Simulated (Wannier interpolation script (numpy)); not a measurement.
# NbH under strain: spin Hall conductivity

NbH (space group I4/mmm, No. 139), a = 3.214 Å and c = 3.969 Å. The run is a PBE calculation with spin–orbit coupling in the unnamed code; Wannier functions (6 × 6 × 6 k-points) carry it to the 84 × 84 × 84 points of the sum, with Fermi occupations at 100 K. Here σ^z_xy means spin along z carried along x by a field along y, in units of (ħ/e) S/cm; papers that use ħ/2e print twice the number. Here x lies along a and z along c. The other runs stretch or squeeze this cell along z and keep its volume.

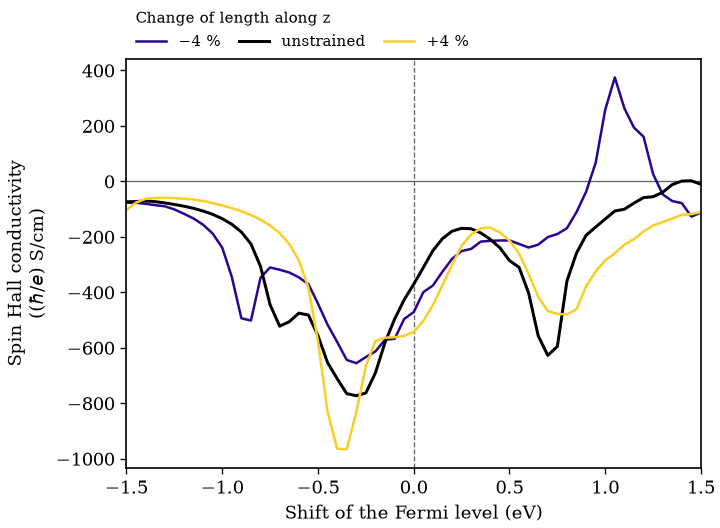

| change of length along z | spin Hall conductivity σ^z_xy at the Fermi level ((ħ/e) S/cm) |
| --- | --- |
| −4 % | −471 |
| unstrained | −371 |
| +4 % | −543 |

At the Fermi level the spin Hall conductivity σ^z_xy doesn't change in one direction: it is highest, −371 (ħ/e) S/cm, in the unstrained cell and lowest, −543 (ħ/e) S/cm, at +4 %. Each curve has its own Fermi level as zero. Only the intrinsic part is computed, which comes from the bands of the perfect crystal; scattering at impurities adds to it in experiment. The run says nothing on whether this crystal structure is the stable one.

Run times and hardware (Wannier interpolation script, sums over meshes up to 84×84×84, PBE, spin-orbit, NbH, 2 atoms, k-mesh 6×6×6, cutoff 420 eV): 3 runs, 44 to 47 s each, on 2 threads of Arm Neoverse V2, shared host.

Each time is that of one step. Some steps read the files of earlier runs, which need not all be listed here.
